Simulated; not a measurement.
# Ti₂CS: crystal structure

Ti₂CS (space group P6₃/mmc, No. 194), with a = 3.166 Å and c = 11.144 Å. The picture shows the structure after relaxing cell and atoms with PBEsol.

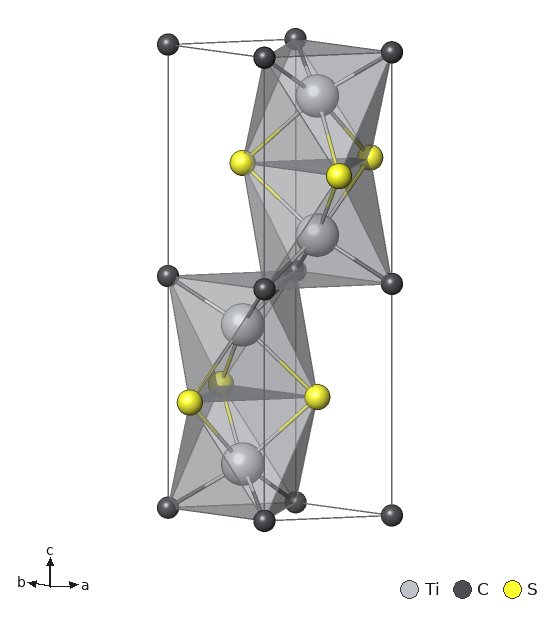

The Ti atoms sit inside the shaded polyhedra. The frame is the conventional cell. Atoms beyond the cell are drawn where they complete the neighbours of those inside.

Each Ti has three C and three S neighbours, three at 2.14 Å and three at 2.48 Å, at the corners of a distorted octahedron. Each C is bound to six Ti. Each S is bound to six Ti. The bonds link all atoms into one three-dimensional net.

With 2 formula units in a cell of 96.7 Å³ the density is 4.80 g/cm³.

Run time: 5.1 s on 8 threads of AMD EPYC 9R45 (Zen 5), shared host (cell relaxation, PBEsol, Ti2CS, 8 atoms, k-mesh 12×12×4, cutoff 420 eV).
